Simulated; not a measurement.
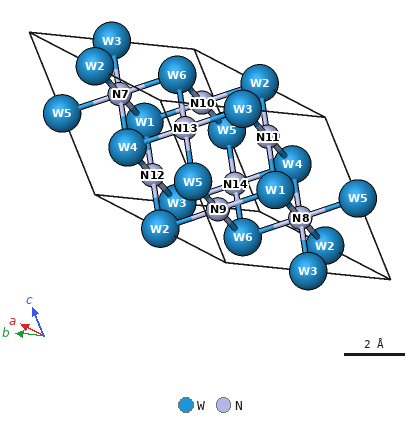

*The starting structure (ball-and-stick view of the cell of the calculation, seen at an oblique angle; atoms are numbered from 1 in the order of the input).*

Near neighbours in the crystal (not all of them lie inside the picture): W has 6 N at 2.11 Å; N has 6 W at 2.11 Å; N has 4 W at 2.11 Å.

**W3N4: geometry relaxation**

The run: geometry relaxation of W3N4 (Pm-3m, 14 atoms in the cell). Method and program: DFT PBE, scalar-relativistic, plane waves, PAW, no spin polarisation.

The structure derives from an entry of the Crystallography Open Database. It belongs to a series of runs on one base structure; here: 0 of 6 W sites taken by Mo, cell and atoms relaxed. Figures and captions count atoms from 1; the log counts them from 0 in places.

What the program printed:
```
Engine: dft, x86_64-unknown-linux-gnu
Pseudopotentials: kind: paw
Pseudopotential: W, paw, valence charge 14, recommended cutoff 420 eV (normal), W.paw
Pseudopotential: N, paw, valence charge 5, recommended cutoff 420 eV (normal), N.paw
Functional definition: PBE
  parameter kappa = 0.804
  parameter beta = 0.06672455060314922
  exchange = pbe_x(kappa = kappa, mu = beta*pi^2/3)
  correlation = pbe_c(beta = beta)
Crystal: 14 atoms, lattice volume = 149.890 Å³
Basis set: ecut = 420 eV, 2891 PW (Γ), exchange–correlation on 80×80×80 points (8 copies of the dense FFT grid, shifted against one another)
Bands: 76, of which v1, the nominal top of the filled ones, is band 62 counted from 1 (61 counted from 0)
Symmetry: 96 space group operations
Space group: Pm-3m (ITA 221), of the structure as read, at distance tolerance 5.3e-5 Å
k-points: 29 of 512
Non-local potential: W, projectors of the file, l = 0: 3, l = 1: 2, l = 2: 2, l = 3: 1
Non-local potential: N, projectors of the file, l = 0: 2, l = 1: 2, l = 2: 1
PAW form: soft (Blöchl's): semilocal exchange-correlation on the pseudo side does not see the compensation charge
PAW one-centre angular grid: W, 590 points (default); XC on 64 Gauss nodes
PAW one-centre angular grid: N, 110 points (default); XC on 64 Gauss nodes
Initial density: superposition of atomic densities (neutral atoms: chi_scale 0, normalization atom), corrected by the library's trained network
Initial wavefunctions: pseudopotential atomic-orbital guess
Functional: x = pbe(κ = 0.804, μ = 0.2195149727645171), c = pbe(β = 0.06672455060314922)
SCF iter   1: F=—  HF=-65381.650915 eV  |F-HF|=—  |Δ(HF+E_count)|=         —  Δρ=6.81e-3  dr2=5.37e-2  ethr=1.77e-3  ⟨swp⟩=6.9  Hψ=8727  notcnv=0
preconditioner: auto → LDOS  [metal: Δε(μ)=0.007 eV  Ē_g=9.095 eV  σ=0.100 eV  W_gap=0.04  n_scr=58 (ndim 8)  ℏωp=26.4 eV  f_vac=0.017  D(μ)=10.49/eV (n_scr^D=112)  β→1.0]
SCF iter   2: F=—  HF=-65381.641599 eV  |F-HF|=—  |Δ(HF+E_count)|=   9.32e-3  Δρ=3.02e-3  dr2=7.28e-3  ethr=4.33e-5  ⟨swp⟩=3.0  Hψ=5113  notcnv=0
SCF iter   3: F=—  HF=-65381.639447 eV  |F-HF|=—  |Δ(HF+E_count)|=   2.15e-3  Δρ=6.03e-4  dr2=6.40e-4  ethr=5.87e-6  ⟨swp⟩=2.0  Hψ=3826  notcnv=0
SCF iter   4: F=—  HF=-65381.639323 eV  |F-HF|=—  |Δ(HF+E_count)|=   1.24e-4  Δρ=2.21e-4  dr2=7.07e-5  ethr=5.16e-7  ⟨swp⟩=2.0  Hψ=3116  notcnv=0
SCF iter   5: F=—  HF=-65381.639254 eV  |F-HF|=—  |Δ(HF+E_count)|=   6.86e-5  Δρ=3.64e-5  dr2=1.77e-6  ethr=5.70e-8  ⟨swp⟩=2.0  Hψ=3134  notcnv=0
SCF iter   6: F=-65381.639254 eV  HF=-65381.639254 eV  |F-HF|=7.29e-9  |Δ(HF+E_count)|=   6.75e-8  Δρ=5.65e-6  dr2=2.57e-8  ethr=8.06e-11  ⟨swp⟩=9.9  Hψ=12091  notcnv=0
SCF 1 converged in 6 iterations: F = -65381.639254 eV  dr2 = 2.57e-8
  greatest PAW one-centre occupation: 1.000 electrons in one spin orbital (limit 2), on the W atom at site 5 (counted from 0), in its partial waves of l = 0
relax step   1: F+E_penalty+E_count = -65381.63925439 eV  Δ(F+E_penalty+E_count) = +0.000e0 eV  max|allowed force component| = 2.337e-26 eV/Å  Δτ_max = 0.0000 Å  P = -0.125 GPa  Ω = 149.890 Å³  (6 SCF iters, dr2 threshold 1.00e-7 eV, accepted)
Initial density: handed on by an earlier stage of this run
Initial wavefunctions: pseudopotential atomic-orbital guess (no wavefunctions were taken with the density)
iter 1 solved again at ethr=7.03e-8 eV; its pass at ethr=3.10e-3 eV (dr2=8.72e-5 eV) is discarded
SCF iter   1: F=—  HF=-65381.639308 eV  |F-HF|=—  |Δ(HF+E_count)|=         —  Δρ=5.52e-6  dr2=1.97e-8  ethr=7.03e-8  ⟨swp⟩=4.2  Hψ=15449  notcnv=0
eigensolver tolerance schedule: the retry pair's looser diagonalisation over-reported the residual by 4431.01 of it (diagonalisation noise at 0.11 of the residual, at the tolerance the schedule requests for it); recorded, not acted on — ethr = c·dr2/N_el stays at c = 1.0e-1
preconditioner: auto → LDOS  [metal: Δε(μ)=0.009 eV  Ē_g=9.094 eV  σ=0.100 eV  W_gap=0.05  n_scr=58 (ndim 8)  ℏωp=26.4 eV  f_vac=0.019  D(μ)=9.88/eV (n_scr^D=112)  β→1.0]
SCF iter   2: F=—  HF=-65381.639254 eV  |F-HF|=—  |Δ(HF+E_count)|=   5.39e-5  Δρ=1.81e-6  dr2=4.61e-9  ethr=1.59e-11  ⟨swp⟩=4.1  Hψ=5926  notcnv=0
SCF iter   3: F=-65381.639254 eV  HF=-65381.639254 eV  |F-HF|=6.11e-10  |Δ(HF+E_count)|=  1.60e-10  Δρ=7.79e-7  dr2=7.62e-10  ethr=1.02e-12  ⟨swp⟩=8.6  Hψ=9449  notcnv=0
SCF 2 converged in 3 iterations: F = -65381.639254 eV  dr2 = 7.62e-10
relax step   2: F+E_penalty+E_count = -65381.63925439 eV  Δ(F+E_penalty+E_count) = -8.702e-9 eV  max|allowed force component| = 2.312e-27 eV/Å  Δτ_max = 0.0000 Å  P = -0.125 GPa  Ω = 149.890 Å³  stress off target by 1.25e-1 GPa  SCF on the basis re-selected at this cell (its energy is not comparable with the rows above)  (3 SCF iters)
basis re-selected at this cell: Δ(F+E_penalty+E_count) = -8.702e-9 eV, ΔP = -0.000 GPa vs the last step (what re-selecting the basis moved, of the pressure what is left beyond the Pulay correction that the steps carried, after the strain that the cell walked since its last selection, with what the two solves' SCF thresholds leave and, on support functions, any second-order correction that the steps lacked; it is no measure of the basis error at this ecutwfc). This SCF's stress stands 1.25e-1 GPa from its target on what of the cell is left free (relax.cell.stress_tol is 1.50e-1 GPa) and its largest allowed force component is 2.31e-27 eV/Å (relax.f_tol is 1.50e-2 eV/Å): within both
SCF converged after 3 iterations
Free energy (F): -65381.639254 eV
Harris-Foulkes:  -65381.639254 eV  (|F-HF|=6.11e-10)
Internal energy: -65381.589872 eV  (E = F + TS)
E sigma→0 (E₀):  -65381.614563 eV
Entropy (-TS):   -0.049382 eV (-3.527 meV/atom)
Fermi energy:    18.854253 eV
--- Per-component energies (eV) ---
  E_band       = -592.658380
  E_kinetic    = 3755.691637
  E_local      = -5953.349077  (includes V_loc(G=0)·N_el)
  E_nonlocal   = 362.674314
  E_hartree    = 2093.611186
  E_xc         = -2082.276142
  E_vxc        = -2044.107711  (∫ρ·V_xc dr)
  E_paw        = -52391.235207  (= ΣΔE_a)
  E_vpaw       = -900.790354  (= ΣTr[D̂ρ^β])
  E_aug_tail   = 0.000647  (compensation charges beyond the density's cutoff)
  E_ewald      = -11166.707231
  E_smearing   = -0.049382  (= −TS)
  E_closure    = -0.000000  (closes the sum)
  Σ components = -65381.639254   (vs F -65381.639254, Δ=0.00e0)
--- Forces (eV/Å), atoms counted from 1 ---
  atom   1  W     -0.00000000    -0.00000000     0.00000000
  atom   2  W     -0.00000000     0.00000000    -0.00000000
  atom   3  W     -0.00000000    -0.00000000     0.00000000
  atom   4  W     -0.00000000    -0.00000000     0.00000000
  atom   5  W     -0.00000000     0.00000000    -0.00000000
  atom   6  W     -0.00000000     0.00000000    -0.00000000
  atom   7  N     -0.00000000     0.00000000    -0.00000000
  atom   8  N      0.00000000     0.00000000     0.00000000
  atom   9  N      0.00000000     0.00000000     0.00000000
  atom  10  N      0.00000000     0.00000000     0.00000000
  atom  11  N      0.00000000     0.00000000     0.00000000
  atom  12  N      0.00000000     0.00000000     0.00000000
  atom  13  N      0.00000000    -0.00000000     0.00000000
  atom  14  N     -0.00000000     0.00000000     0.00000000
  max |Σ_I F_I| component: 5.32e-27 eV/Å
--- Stress (GPa, compression-positive) ---
       -0.124707       0.000000       0.000000
       -0.000000      -0.124707       0.000000
        0.000000       0.000000      -0.124707
  P = ⅓ Tr σ = -0.1247 GPa (-1.247 kbar)
--- Band table (eV; the first three rows and the last of 29) ---
  k-point 0: bands = ["-56.8973", "-56.8541", "-56.8541", "-56.8541", "-56.8328", "-56.8328", "-21.8982", "-21.5190", "-21.5190", "-21.5190", "-21.3530", "-21.3530", "-21.3530", "-21.0674", "-21.0674", "-21.0363", "-21.0363", "-21.0363", "-20.9302", "-20.9302", "-20.9302", "-20.8254", "-20.8254", "-20.8254", "-0.5572", "1.7138", "2.1675", "2.7423", "2.7423", "4.2351", "4.2351", "4.2351", "8.1761", "8.1761", "8.1761", "10.4740", "11.1951", "11.1951", "11.1951", "11.3305", "11.3305", "11.3305", "12.3613", "12.3613", "12.3613", "13.4684", "13.4684", "13.4684", "14.6966", "14.6966", "14.6966", "15.4549", "15.4549", "15.4549", "16.0881", "16.0881", "16.8036", "16.8036", "16.8036", "18.0276", "18.0276", "18.0276", "18.5421", "18.5421", "19.8951", "19.8951", "19.8951", "20.1968", "20.4228", "20.4228", "20.4228", "21.3548", "21.3548", "21.4321", "21.4321", "21.4321"]
  k-point 1: bands = ["-56.8957", "-56.8558", "-56.8533", "-56.8533", "-56.8336", "-56.8336", "-21.8779", "-21.5274", "-21.5012", "-21.5012", "-21.3444", "-21.3422", "-21.3422", "-21.0781", "-21.0781", "-21.0440", "-21.0440", "-21.0285", "-20.9541", "-20.9322", "-20.9322", "-20.8357", "-20.8357", "-20.8336", "-0.4695", "1.7850", "2.0359", "2.7877", "2.7877", "4.0829", "4.1583", "4.1583", "8.3189", "8.3189", "8.3926", "10.5944", "11.2835", "11.2835", "11.3016", "11.4261", "11.4335", "11.4335", "12.1806", "12.1806", "12.2585", "13.1844", "13.3781", "13.3781", "14.5779", "14.5779", "14.9593", "15.1428", "15.4140", "15.4140", "16.0243", "16.0243", "16.2006", "16.5303", "16.5303", "18.2173", "18.2173", "18.4457", "19.0484", "19.0484", "19.5978", "19.5978", "19.9409", "19.9653", "20.3991", "20.3991", "20.5531", "21.2368", "21.2368", "21.3825", "21.3875", "21.3875"]
  k-point 2: bands = ["-56.8910", "-56.8605", "-56.8510", "-56.8510", "-56.8359", "-56.8359", "-21.8218", "-21.5532", "-21.4511", "-21.4511", "-21.3174", "-21.3129", "-21.3129", "-21.1106", "-21.1106", "-21.0695", "-21.0695", "-21.0194", "-21.0060", "-20.9335", "-20.9335", "-20.8612", "-20.8612", "-20.8568", "-0.2156", "1.6811", "1.9933", "2.9200", "2.9200", "3.7041", "3.9546", "3.9546", "8.7251", "8.7251", "8.9518", "10.9173", "11.5295", "11.5295", "11.6162", "11.6634", "11.6634", "11.7240", "11.7377", "11.7377", "11.9182", "12.6601", "13.1236", "13.1236", "14.1430", "14.1430", "14.4223", "15.1452", "15.5066", "15.5305", "15.5305", "15.8703", "15.8703", "16.1694", "16.1694", "18.6514", "18.6514", "18.8065", "18.8065", "19.0057", "19.0315", "20.0749", "20.1369", "20.1369", "20.4588", "20.4588", "20.9215", "20.9215", "21.0339", "21.0855", "21.2501", "21.2501"]
  k-point 28: bands = ["-56.8695", "-56.8695", "-56.8542", "-56.8542", "-56.8390", "-56.8390", "-21.5680", "-21.5680", "-21.3939", "-21.3939", "-21.2789", "-21.2789", "-21.2136", "-21.2136", "-21.0960", "-21.0960", "-21.0792", "-21.0792", "-21.0177", "-21.0177", "-21.0017", "-21.0017", "-20.8999", "-20.8999", "0.7475", "0.7475", "2.7778", "2.7778", "3.0281", "3.0281", "3.8235", "3.8235", "9.3977", "9.3977", "10.0667", "10.0667", "11.2390", "11.2390", "11.5066", "11.5066", "11.7975", "11.7975", "11.9748", "11.9748", "12.7327", "12.7327", "13.0240", "13.0240", "13.5476", "13.5476", "13.5527", "13.5527", "14.1862", "14.1862", "16.5623", "16.5623", "16.8275", "16.8275", "18.3867", "18.3867", "18.8066", "18.8066", "19.1475", "19.1475", "19.1490", "19.1490", "19.2980", "19.2980", "20.3427", "20.3427", "20.6941", "20.6941", "20.9120", "20.9120", "20.9561", "20.9561"]
--- Relaxed structure (1 steps of the walk, 1 accepted, 1 SCFs on fresh bases) ---
  F+E_penalty+E_count = -65381.63925439 eV   max|allowed force component| = 2.312e-27 eV/Å   (the final SCF, on the basis selected at the relaxed cell)
  cell:  # Å, volume = 149.8905 Å³
    - [-4.2161367374, 4.2161367374, 0.0]
    - [0.0, 4.2161367374, -4.2161367374]
    - [-4.2161367374, 0.0, -4.2161367374]
  atoms:
    - { symbol: W, position: [0.0, 0.5, 0.5] }
    - { symbol: W, position: [0.5, 0.0, 0.0] }
    - { symbol: W, position: [0.0, 0.5, 0.0] }
    - { symbol: W, position: [0.5, 0.0, 0.5] }
    - { symbol: W, position: [0.0, 0.0, 0.5] }
    - { symbol: W, position: [0.5, 0.5, 0.0] }
    - { symbol: N, position: [0.7500000000000001, 0.7500000000000001, 0.7500000000000001] }
    - { symbol: N, position: [0.25, 0.25, 0.25] }
    - { symbol: N, position: [0.25, 0.75, 0.25] }
    - { symbol: N, position: [0.75, 0.2499999999999999, 0.7500000000000001] }
    - { symbol: N, position: [0.25, 0.25, 0.75] }
    - { symbol: N, position: [0.75, 0.7500000000000001, 0.2499999999999999] }
    - { symbol: N, position: [0.2499999999999999, 0.7500000000000001, 0.7500000000000001] }
    - { symbol: N, position: [0.75, 0.25, 0.25] }
```

Trajectory as extended XYZ (Å, eV, eV/Å), 2 frames, from step=1 to step=2:
```
14
Lattice="-4.2161 4.2161 0.0000 0.0000 4.2161 -4.2161 -4.2161 0.0000 -4.2161" Properties=species:S:1:pos:R:3:forces:R:3 step=1 energy=-65381.63925 pressure_GPa=-0.12
W    -2.1081    2.1081   -4.2161    0.0000   0.0000   0.0000
W    -2.1081    2.1081    0.0000    0.0000   0.0000   0.0000
W     0.0000    2.1081   -2.1081    0.0000   0.0000   0.0000
W    -4.2161    2.1081   -2.1081    0.0000   0.0000   0.0000
W    -2.1081    0.0000   -2.1081    0.0000   0.0000   0.0000
W    -2.1081    4.2161   -2.1081    0.0000   0.0000   0.0000
N    -6.3242    6.3242   -6.3242    0.0000   0.0000   0.0000
N    -2.1081    2.1081   -2.1081    0.0000   0.0000   0.0000
N    -2.1081    4.2161   -4.2161    0.0000   0.0000   0.0000
N    -6.3242    4.2161   -4.2161    0.0000   0.0000   0.0000
N    -4.2161    2.1081   -4.2161    0.0000   0.0000   0.0000
N    -4.2161    6.3242   -4.2161    0.0000   0.0000   0.0000
N    -4.2161    4.2161   -6.3242    0.0000   0.0000   0.0000
N    -4.2161    4.2161   -2.1081    0.0000   0.0000   0.0000
14
Lattice="-4.2161 4.2161 0.0000 0.0000 4.2161 -4.2161 -4.2161 0.0000 -4.2161" Properties=species:S:1:pos:R:3:forces:R:3 step=2 energy=-65381.63925 pressure_GPa=-0.12
W    -2.1081    2.1081   -4.2161    0.0000   0.0000   0.0000
W    -2.1081    2.1081    0.0000    0.0000   0.0000   0.0000
W     0.0000    2.1081   -2.1081    0.0000   0.0000   0.0000
W    -4.2161    2.1081   -2.1081    0.0000   0.0000   0.0000
W    -2.1081    0.0000   -2.1081    0.0000   0.0000   0.0000
W    -2.1081    4.2161   -2.1081    0.0000   0.0000   0.0000
N    -6.3242    6.3242   -6.3242    0.0000   0.0000   0.0000
N    -2.1081    2.1081   -2.1081    0.0000   0.0000   0.0000
N    -2.1081    4.2161   -4.2161    0.0000   0.0000   0.0000
N    -6.3242    4.2161   -4.2161    0.0000   0.0000   0.0000
N    -4.2161    2.1081   -4.2161    0.0000   0.0000   0.0000
N    -4.2161    6.3242   -4.2161    0.0000   0.0000   0.0000
N    -4.2161    4.2161   -6.3242    0.0000   0.0000   0.0000
N    -4.2161    4.2161   -2.1081    0.0000   0.0000   0.0000
```

The run was set up as follows.

Input:
```yaml
crystal:
  lattice:
    - [-4.2161367374, 4.2161367374, 0.0]
    - [0.0, 4.2161367374, -4.2161367374]
    - [-4.2161367374, 0.0, -4.2161367374]
  atoms:
    - { symbol: W, position: [0.0, 0.5, 0.5] }
    - { symbol: W, position: [0.5, 0.0, 0.0] }
    - { symbol: W, position: [0.0, 0.5, 0.0] }
    - { symbol: W, position: [0.5, 0.0, 0.5] }
    - { symbol: W, position: [0.0, 0.0, 0.5] }
    - { symbol: W, position: [0.5, 0.5, 0.0] }
    - { symbol: "N", position: [0.75, 0.75, 0.75] }
    - { symbol: "N", position: [0.25, 0.25, 0.25] }
    - { symbol: "N", position: [0.25, 0.75, 0.25] }
    - { symbol: "N", position: [0.75, 0.25, 0.75] }
    - { symbol: "N", position: [0.25, 0.25, 0.75] }
    - { symbol: "N", position: [0.75, 0.75, 0.25] }
    - { symbol: "N", position: [0.25, 0.75, 0.75] }
    - { symbol: "N", position: [0.75, 0.25, 0.25] }
basis:
  ecutwfc: 420
kpoints:
  mp_grid: { grid: [8, 8, 8] }
hamiltonian:
  xc: pbe
scf:
  occupations: { method: gaussian, width: 0.1 }
output:
  forces: true
  stress: true
  eigenvalues: true
relax:
  adjacent_minimum: "off"
  f_tol: 0.015
  max_steps: 60
  cell: { stress_tol: 0.15 }
```

Run as:
```bash
dft run input.yaml --threads 2 --pin off --max-ram 5120MiB --backend cpu --events-out ev --progress --plain --runs-dir out
```

Results in brief:

| quantity | value |
| --- | --- |
| outcome | converged |
| space group (tolerance 0.01 Å) | Pm-3m (221) |
| electrons treated | 124 |
| free energy | −65381.6393 eV |
| Fermi energy | 18.854 eV |
| gap on the k-point mesh | none (metallic) |
| pressure | −0.12 GPa |
| final volume | 149.89 Å³ |
| largest force (length of the vector) at the end | under 0.001 eV/Å |
| final cell | a = 5.963 Å, b = 5.963 Å, c = 5.963 Å, α = 60.00°, β = 60.00°, γ = 60.00° |
| hardware | 2 threads of Intel Xeon @ 2.50GHz (Skylake/Cascade Lake), 64 GiB of memory available, shared host |
| wall time | 24 s (CPU time 46 s) |
| peak memory | 0.64 GiB |

Remarks:

Spin–orbit coupling is left out, which matters for W.
